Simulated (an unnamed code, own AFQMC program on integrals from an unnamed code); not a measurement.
# CH₂Si (singlet): quantum Monte Carlo beside coupled cluster at scale of all distances = 1.134, cc-pVDZ

Aim: compute CH₂Si (singlet) with auxiliary-field quantum Monte Carlo on the same integrals as coupled cluster, and set the energies side by side.

Computed with the unnamed code, Gaussian basis, and an in-house AFQMC program on its integrals; all values are calculated. Level: cc-pVDZ, frozen cores.

The runs, in order: PBE (unrestricted); r2SCAN (unrestricted); PBE0 (unrestricted); B3LYP (unrestricted); wB97M-V (unrestricted); B2PLYP (unrestricted); CCSD(T) on RHF; CCSDT(Q) on RHF; Phaseless AFQMC, CISD trial on RHF; Free-projection AFQMC, CISD trial on RHF; Free-projection AFQMC, single-determinant trial on RHF; Phaseless AFQMC, single-determinant trial on RHF; UHF; CCSD(T) on UHF; CCSDT(Q) on UHF; Phaseless AFQMC, CISD trial on UHF; Phaseless AFQMC, single-determinant trial on UHF; Free-projection AFQMC, single-determinant trial on UHF.

8 further runs of the same task are left out: 8 that didn't finish.

## (1) The system

The geometry derives from a PBE0/def2-TZVP stationary point (not a proven minimum). All distances are scaled together.

4 atoms, charge 0, spin multiplicity 1.

Atoms are counted from 1 here; the program's logs count them from 0.

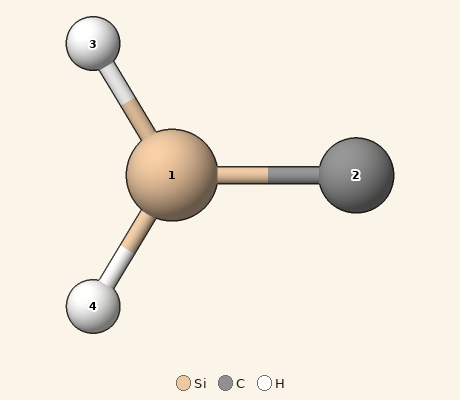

The geometry (silicon light orange, carbon grey, hydrogen white); atoms are numbered from 1 in the order of the file.

## (2) PBE (unrestricted)

The input, in.yaml:

```yaml
crystal:
  periodic: [false, false, false]
  atoms:
    - {symbol: Si, position_ang: [0.000000, 0.000000, 0.532593]}
    - {symbol: C, position_ang: [0.000000, 0.000000, -1.479745]}
    - {symbol: H, position_ang: [0.000000, 1.441632, 1.396225]}
    - {symbol: H, position_ang: [0.000000, -1.441632, 1.396225]}
basis:
  gaussian: {orbitals: cc-pVDZ}
magnetization: {spin_polarized: true, initial_magnetization: 0}
hamiltonian: {xc: {name: PBE}}
output: {orbitals: {seedname: orbitals}}
```

Command:

```
$ dft run in.yaml --threads 1 --pin off --events-out ev --progress --plain --max-ram 1382MiB
```

What it wrote:

```text
Functional definition: PBE
  name "PBE"
  cite "Perdew, Burke & Ernzerhof, Phys. Rev. Lett. 77, 3865 (1996) doi:10.1103/PhysRevLett.77.3865"
  parent pbe
  parameter kappa = 0.804
  parameter beta = 0.06672455060314922
  exchange = pbe_x(kappa = kappa, mu = beta*pi^2/3)
  correlation = pbe_c(beta = beta)
534 factors; their error is unknown
mean field evaluation 1: about -8931.4218 eV, gradient 2.0e1 eV
mean field evaluation 2: about -8897.4683 eV, gradient 5.6e1 eV
mean field evaluation 4: about -8934.3195 eV, gradient 3.6e0 eV
mean field evaluation 8: about -8934.4413 eV, gradient 7.2e-2 eV
mean field evaluation 16: about -8934.5058 eV, gradient 8.2e-1 eV
mean field evaluation 32: about -8934.6071 eV, gradient 2.3e-5 eV
mean field evaluation 64: about -8930.3127 eV, gradient 1.4e1 eV
mean field evaluation 96: about -8934.4093 eV, gradient 5.5e-1 eV
mean field evaluation 128: about -8931.9439 eV, gradient 6.7e-1 eV
mean field -8934.60707152 eV, -328.3407537841 hartree, gradient 2.3e-5 eV, S^2 0.618240; 17 other end points of the search recorded, 0 dependent functions left out
reference -8934.60709903 eV, -328.3407547951 hartree; 11, 11 occupied and 31, 31 virtual orbitals, 534 factors
Total energy: -8934.60709903 eV, -328.3407547951 hartree
```

It took 6.5 s on 1 thread of Arm Neoverse V2, shared host.

From the report: ⟨S²⟩ of the determinant 0.618 (pure singlet: 0.00). The determinant is far from a pure spin state, so its energy mixes those of several spin states (harmless only where they are near-degenerate, as at dissociation).

## (3) r2SCAN (unrestricted)

Changes to in.yaml since step 2:

```diff
@@ -10,3 +10,2 @@
 magnetization: {spin_polarized: true, initial_magnetization: 0}
-hamiltonian: {xc: {name: PBE}}
-output: {orbitals: {seedname: orbitals}}
+hamiltonian: {xc: {name: r2SCAN}}
```

Same command.

What it wrote, cut to the lines that bear on the results:

```text
Functional definition: r2SCAN
  name "r2SCAN"
  cite "Furness, Kaplan, Ning, Perdew & Sun, J. Phys. Chem. Lett. 11, 8208 (2020) doi:10.1021/acs.jpclett.0c02405"
  cite "Furness, Kaplan, Ning, Perdew & Sun, J. Phys. Chem. Lett. 11, 9248 (2020) doi:10.1021/acs.jpclett.0c03077"
  parent r2scan
[...]
534 factors; their error is unknown
[...]
mean field -8938.60046432 eV, -328.4875082628 hartree, gradient 5.6e-6 eV, S^2 0.719887; 20 other end points of the search recorded, 0 dependent functions left out
reference -8938.60047301 eV, -328.4875085821 hartree; 11, 11 occupied and 31, 31 virtual orbitals, 534 factors
Total energy: -8938.60047301 eV, -328.4875085821 hartree
```

It took 19 s on 1 thread of Arm Neoverse V2, shared host.

From the report: ⟨S²⟩ of the determinant 0.720 (pure singlet: 0.00). The determinant is far from a pure spin state, so its energy mixes those of several spin states (harmless only where they are near-degenerate, as at dissociation).

## (4) PBE0 (unrestricted)

Changes to in.yaml since step 3:

```diff
@@ -10,2 +10,3 @@
 magnetization: {spin_polarized: true, initial_magnetization: 0}
-hamiltonian: {xc: {name: r2SCAN}}
+hamiltonian: {xc: {name: PBE0}}
+output: {orbitals: {seedname: orbitals}}
```

The command is unchanged.

What it wrote, cut to the lines that bear on the results:

```text
Functional definition: PBE0
  name "PBE0"
  cite "Adamo & Barone, J. Chem. Phys. 110, 6158 (1999) doi:10.1063/1.478522"
  cite "Perdew, Burke & Ernzerhof, Phys. Rev. Lett. 77, 3865 (1996) doi:10.1103/PhysRevLett.77.3865"
  parent pbe
[...]
404 factors; integrals over basis functions are off by at most 1.3e-3 eV
[...]
mean field -8935.15902108 eV, -328.3610375564 hartree, gradient 8.7e-6 eV, S^2 0.668007; 11 other end points of the search recorded, 0 dependent functions left out
reference -8935.15904162 eV, -328.3610383113 hartree; 11, 11 occupied and 31, 31 virtual orbitals, 404 factors
Total energy: -8935.15904162 eV, -328.3610383113 hartree
```

Wall time 6 s (1 thread of Arm Neoverse V2, shared host).

From the report: ⟨S²⟩ of the determinant 0.668 (pure singlet: 0.00). The determinant is far from a pure spin state, so its energy mixes those of several spin states (harmless only where they are near-degenerate, as at dissociation).

## (5) B3LYP (unrestricted)

Changes to in.yaml since step 4:

```diff
@@ -10,3 +10,2 @@
 magnetization: {spin_polarized: true, initial_magnetization: 0}
-hamiltonian: {xc: {name: PBE0}}
-output: {orbitals: {seedname: orbitals}}
+hamiltonian: {xc: {name: B3LYP}}
```

Same command.

What it wrote, cut to the lines that bear on the results:

```text
Functional definition: B3LYP
  name "B3LYP"
  cite "Stephens, Devlin, Chabalowski & Frisch, J. Phys. Chem. 98, 11623 (1994) doi:10.1021/j100096a001"
  cite "Becke, Phys. Rev. A 38, 3098 (1988) doi:10.1103/PhysRevA.38.3098"
  cite "Lee, Yang & Parr, Phys. Rev. B 37, 785 (1988) doi:10.1103/PhysRevB.37.785"
  cite "Vosko, Wilk & Nusair, Can. J. Phys. 58, 1200 (1980) doi:10.1139/p80-159"
[...]
404 factors; integrals over basis functions are off by at most 1.3e-3 eV
[...]
mean field -8940.61062457 eV, -328.5613802893 hartree, gradient 1.1e-5 eV, S^2 0.601973; 8 other end points of the search recorded, 0 dependent functions left out
reference -8940.61082263 eV, -328.5613875680 hartree; 11, 11 occupied and 31, 31 virtual orbitals, 404 factors
Total energy: -8940.61082263 eV, -328.5613875680 hartree
```

Run time: 4.6 s. Hardware: 1 thread of Arm Neoverse V2, shared host.

From the report: ⟨S²⟩ of the determinant 0.602 (pure singlet: 0.00). The determinant is far from a pure spin state, so its energy mixes those of several spin states (harmless only where they are near-degenerate, as at dissociation).

## (6) wB97M-V (unrestricted)

Changes to in.yaml since step 5:

```diff
@@ -10,2 +10,3 @@
 magnetization: {spin_polarized: true, initial_magnetization: 0}
-hamiltonian: {xc: {name: B3LYP}}
+hamiltonian: {xc: {name: wB97M-V}}
+output: {orbitals: {seedname: orbitals}}
```

Same command.

What it wrote, cut to the lines that bear on the results:

```text
Functional definition: wB97M-V
  name "wB97M-V"
  cite "Mardirossian & Head-Gordon, J. Chem. Phys. 144, 214110 (2016) doi:10.1063/1.4952647"
  cite "Becke, J. Chem. Phys. 107, 8554 (1997) doi:10.1063/1.475007"
  cite "Vydrov & Van Voorhis, J. Chem. Phys. 133, 244103 (2010) doi:10.1063/1.3521275"
  # Of w^i u^j: cxij and so on, Table III.
[...]
  gx(w, u) = 1 - cx + cx01*u + cx10*w
  gss(w, u) = css00 + css04*u^4 + css10*w + css20*w^2 + css43*w^4*u^3
  gos(w, u) = cos00 + cos10*w + (cos20 + cos21*u)*w^2 + (cos60 + cos61*u)*w^6
[...]
      + integral(e_c_pw_mod_opposite_spin*gos(b97_w_opposite, b97_u_opposite)) + vv10(b, c)
404 factors; integrals over basis functions are off by at most 1.3e-3 eV
142 factors; integrals over basis functions are off by at most 1.3e-5 eV
[...]
mean field -8938.59376525 eV, -328.4872620766 hartree, gradient 2.5e-6 eV, S^2 0.286221; 7 other end points of the search recorded, 0 dependent functions left out
reference -8938.59379796 eV, -328.4872632785 hartree; 11, 11 occupied and 31, 31 virtual orbitals, 404 factors
Total energy: -8938.59379796 eV, -328.4872632785 hartree
```

It took 14 s on 1 thread of Arm Neoverse V2, shared host.

From the report: ⟨S²⟩ of the determinant 0.286 (pure singlet: 0.00).

## (7) B2PLYP (unrestricted)

Changes to in.yaml since step 6:

```diff
@@ -10,3 +10,3 @@
 magnetization: {spin_polarized: true, initial_magnetization: 0}
-hamiltonian: {xc: {name: wB97M-V}}
-output: {orbitals: {seedname: orbitals}}
+hamiltonian: {xc: {name: B2PLYP}}
+correlation: {electrons: outside_noble_gas}
```

Same command.

What it wrote, cut to the lines that bear on the results:

```text
Functional definition: B2PLYP
  name "B2PLYP"
  cite "Grimme, J. Chem. Phys. 124, 034108 (2006) doi:10.1063/1.2148954"
  cite "Becke, Phys. Rev. A 38, 3098 (1988) doi:10.1103/PhysRevA.38.3098"
  cite "Lee, Yang & Parr, Phys. Rev. B 37, 785 (1988) doi:10.1103/PhysRevB.37.785"
[...]
404 factors; integrals over basis functions are off by at most 1.3e-3 eV
[...]
mean field -8933.36749692 eV, -328.2952002577 hartree, gradient 2.5e-6 eV, S^2 0.924602; 14 other end points of the search recorded, 0 dependent functions left out
6 core orbitals not correlated: weight in the atoms' cores, before any rotation towards them, 1.000 or more for the frozen orbitals, at most 0.000 for the correlated occupied ones
reference -8933.36762207 eV, -328.2952048571 hartree; 5, 5 occupied and 31, 31 virtual orbitals, 404 factors
second order -6.42493967 eV of doubles, -0.00000000 eV of singles
Total energy: -8935.10235578 eV, -328.3589551451 hartree
```

Wall time 14 s (1 thread of Arm Neoverse V2, shared host).

From the report: ⟨S²⟩ of the determinant 0.925 (pure singlet: 0.00). The determinant is far from a pure spin state, so its energy mixes those of several spin states (harmless only where they are near-degenerate, as at dissociation).

## (8) CCSD(T) on RHF

Changes to in.yaml since step 7:

```diff
@@ -9,4 +9,3 @@
   gaussian: {orbitals: cc-pVDZ}
-magnetization: {spin_polarized: true, initial_magnetization: 0}
-hamiltonian: {xc: {name: B2PLYP}}
-correlation: {electrons: outside_noble_gas}
+magnetization: {spin_polarized: false}
+correlation: {method: ccsd_t, electrons: outside_noble_gas, hamiltonian_folder: ham}
```

The command is unchanged.

What it wrote, cut to the lines that bear on the results:

```text
Functional definition: HF
  name "HF"
  cite "Fock, Z. Phys. 61, 126 (1930) doi:10.1007/BF01340294"
  parent pbe
[...]
404 factors; integrals over basis functions are off by at most 1.3e-3 eV
[...]
mean field -8917.07551043 eV, -327.6964807973 hartree, gradient 3.5e-6 eV, S^2 0.000000; 4 other end points of the search recorded, 0 dependent functions left out; unrestricted orbitals would lower it
determinant -8917.07551043 eV, -327.6964807973 hartree, with singles and doubles -8924.03473757 eV, -327.9522276775 hartree
determinant -8915.21425889 eV, -327.6280810649 hartree, with singles and doubles -8921.55924523 eV, -327.8612550121 hartree
6 core orbitals not correlated: weight in the atoms' cores, before any rotation towards them, 1.000 or more for the frozen orbitals, at most 0.000 for the correlated occupied ones
reference -8917.07551043 eV, -327.6964807973 hartree; 5, 5 occupied and 31, 31 virtual orbitals, 404 factors
second order -5.79735533 eV of doubles, -0.00000000 eV of singles
cycle   1  -6.95875070 eV  change    4.8e-4 eV  update   1.6e-3
[...]
cycle   8  -6.95907152 eV  change    8.8e-6 eV  update   5.3e-6
perturbative correction -0.37386242 eV, -0.0137391904 hartree
Total energy: -8924.40844437 eV, -327.9659611491 hartree
```

Run time: 0.81 s. Hardware: 1 thread of Arm Neoverse V2, shared host.

From the report: correlation -7.3329 eV; T1 0.029; largest double amplitude 0.21.

This run also writes the integrals to the folder ham.

## (9) CCSDT(Q) on RHF

Changes to in.yaml since step 8:

```diff
@@ -10,2 +10,2 @@
 magnetization: {spin_polarized: false}
-correlation: {method: ccsd_t, electrons: outside_noble_gas, hamiltonian_folder: ham}
+correlation: {method: ccsdt_q, electrons: outside_noble_gas}
```

Same command.

What it wrote, cut to the lines that bear on the results:

```text
Functional definition: HF
  name "HF"
  cite "Fock, Z. Phys. 61, 126 (1930) doi:10.1007/BF01340294"
  parent pbe
[...]
790 factors; integrals over basis functions are off by at most 2.2e-7 eV
[...]
mean field -8917.07553029 eV, -327.6964815272 hartree, gradient 3.7e-6 eV, S^2 0.000000; 4 other end points of the search recorded, 0 dependent functions left out; unrestricted orbitals would lower it
determinant -8917.07553029 eV, -327.6964815272 hartree, with singles and doubles -8924.03477224 eV, -327.9522289518 hartree
determinant -8915.21427695 eV, -327.6280817286 hartree, with singles and doubles -8921.55929077 eV, -327.8612566856 hartree
6 core orbitals not correlated: weight in the atoms' cores, before any rotation towards them, 1.000 or more for the frozen orbitals, at most 0.000 for the correlated occupied ones
reference -8917.07553029 eV, -327.6964815272 hartree; 5, 5 occupied and 31, 31 virtual orbitals, 790 factors
second order -5.79742273 eV of doubles, -0.00000000 eV of singles
cycle   1  -6.40545118 eV  change   -6.1e-1 eV  update   1.3e-1
[...]
cycle  22  -7.37551339 eV  change    1.6e-7 eV  update   8.0e-7
perturbative correction -0.04294520 eV, -0.0015782071 hartree
Total energy: -8924.49398888 eV, -327.9691048522 hartree
```

Wall time 3.9 s (1 thread of Arm Neoverse V2, shared host).

From the report: correlation -7.4185 eV; T1 0.032; largest double amplitude 0.25.

## (10) Phaseless AFQMC, CISD trial on RHF

It reads the integrals that the CCSD(T) run on this determinant wrote.

Command:

```
$ afqmc ham --method phaseless --trial cisd --walkers 70 --populations 1 --least-time 40 --time-step 0.005 --steps-per-block 50 --equilibration-blocks 28 --max-blocks 300 --target-error 0.00038 --factor-cut 1e-05 --seed 3853 --release-times 0.24,0.51,0.99,1.62,2.4 --release-step 0.03 --release-every 4 --taylor-order 6
```

What it wrote:

```text
orbitals 36  electrons 5 5  factors 261 of 404
reference energy -327.69648080 Eh
CCSD correlation -0.25574060 Eh in 13 cycles, weight of the determinant in the CISD state 0.8093
energy of the start -327.952221 Eh
 block  time / (1/Eh)  mean weight  energy / Eh
     1     0.250  0.9982  -327.947499
     2     0.500  1.0011  -327.950165
     3     0.750  0.9975  -327.951917
     4     1.000  1.0000  -327.954358
     5     1.250  0.9989  -327.963303
     6     1.500  0.9987  -327.966582
     7     1.750  1.0003  -327.978919
     8     2.000  1.0010  -327.978514
     9     2.250  1.0014  -327.974971
    10     2.500  0.9985  -327.974067
    17     4.250  1.0009  -327.979400
    25     6.250  0.9997  -327.966838
    33     8.250  0.9993  -327.966178
    41    10.250  0.9979  -327.978252
    49    12.250  0.9986  -327.965622
    57    14.250  0.9994  -327.960001
    65    16.250  0.9992  -327.960967
    73    18.250  0.9980  -327.967507
    81    20.250  1.0007  -327.961320
    89    22.250  1.0009  -327.958579
    97    24.250  1.0004  -327.972580
   105    26.250  0.9972  -327.956156
   113    28.250  1.0015  -327.970050
   121    30.250  1.0014  -327.967324
   129    32.250  0.9982  -327.968555
   137    34.250  1.0015  -327.978083
   145    36.250  0.9983  -327.977935
   153    38.250  0.9994  -327.966971
   161    40.250  0.9952  -327.954912
   169    42.250  0.9977  -327.958228
   177    44.250  1.0005  -327.967413
   185    46.250  1.0015  -327.961188
   193    48.250  1.0017  -327.965540
   201    50.250  0.9991  -327.969419
   209    52.250  1.0016  -327.968027
   217    54.250  0.9993  -327.958650
   225    56.250  0.9988  -327.966097
   233    58.250  1.0014  -327.958917
   241    60.250  0.9974  -327.960404
   249    62.250  0.9990  -327.962757
   257    64.250  1.0030  -327.968962
   265    66.250  0.9995  -327.976920
   273    68.250  0.9988  -327.966325
   281    70.250  1.0001  -327.960514
   289    72.250  1.0005  -327.971012
   297    74.250  1.0012  -327.975623
   305    76.250  1.0009  -327.961359
   313    78.250  1.0016  -327.959219
   321    80.250  1.0020  -327.959991
blocks merged  error / Eh  count
     1  0.000419  300
     2  0.000524  150
     4  0.000622  75
     8  0.000786  37
    16  0.000877  18
    32  0.000874  9
released: time / (1/Eh)  energy / Eh  error  mean overlap
  0.24  -327.965505  0.000957  1.0063
  0.51  -327.966232  0.001115  0.9954
  0.99  -327.968822  0.000846  0.9805
  1.62  -327.969755  0.001186  0.9734
  2.40  -327.969974  0.001220  0.9222
energy -327.965496 +/- 0.000877 Eh
```

Energy -8924.3958 ± 0.0239 eV. Caveats: constraint bias not in the error; error above the target.

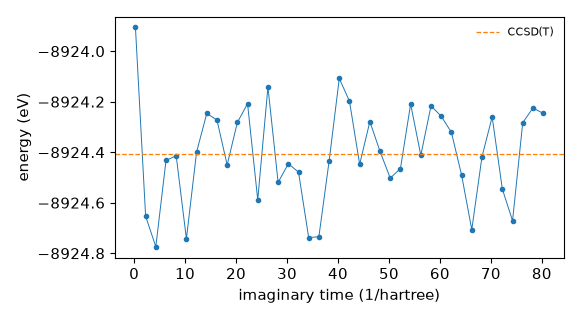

Block energies along the walk.

## (11) Free-projection AFQMC, CISD trial on RHF

It reads the integrals that the CCSD(T) run on this determinant wrote.

Command:

```
$ afqmc ham --method free --trial cisd --walkers 70 --time-step 0.03 --max-blocks 80 --target-error 0.00038 --factor-cut 1e-05 --seed 2394 --times 0,0.21,0.42,0.81,1.2,1.8,2.4,3 --taylor-order 8
```

What it wrote:

```text
orbitals 36  electrons 5 5  factors 261 of 404
reference energy -327.69648080 Eh
CCSD correlation -0.25574060 Eh in 13 cycles, weight of the determinant in the CISD state 0.8093
repeat  energy at the last time / Eh  error
    10  -327.970444  0.001773
    20  -327.971290  0.001572
    30  -327.971845  0.001287
    40  -327.971791  0.001213
    50  -327.971367  0.001014
    60  -327.970269  0.001015
    70  -327.969713  0.000983
    80  -327.970119  0.000940
time / (1/Eh)  energy / Eh  error  mean overlap
  0.00  -327.951729  0.000451  1.2331
  0.21  -327.957043  0.000416  1.2345
  0.42  -327.960705  0.000434  1.2342
  0.81  -327.964761  0.000496  1.2270
  1.20  -327.966277  0.000494  1.2166
  1.80  -327.967855  0.000606  1.2217
  2.40  -327.968650  0.000745  1.2167
  3.00  -327.970119  0.000940  1.1920
energy -327.970119 +/- 0.000940 Eh
```

Energy -8924.5216 ± 0.0256 eV. Caveats: remainder of the start not in the error; error above the target.

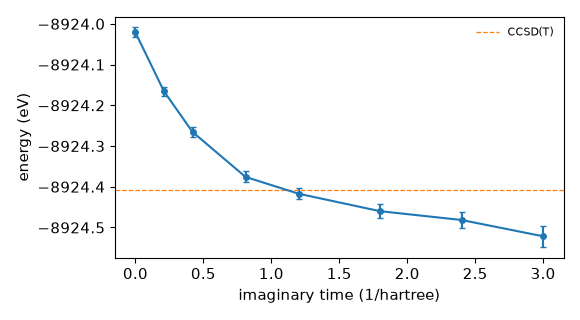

Energy against projection time, with error bars.

## (12) Free-projection AFQMC, single-determinant trial on RHF (settings varied)

It reads the integrals that the CCSD(T) run on this determinant wrote.

Command:

```
$ afqmc ham --method free --trial hf --walkers 100 --time-step 0.02 --max-blocks 120 --target-error 0.00076 --factor-cut 0.001 --seed 4475 --times 0.0,0.4,0.8,1.6,2.4 --taylor-order 6
```

What it wrote:

```text
orbitals 36  electrons 5 5  factors 176 of 404
reference energy -327.69648080 Eh
CCSD correlation -0.25570952 Eh in 13 cycles, weight of the determinant in the CISD state 0.8093
Error: the cluster equations did not converge
```

No energy. The run doesn't count as converged.

(Continued in part 2 of 2.)
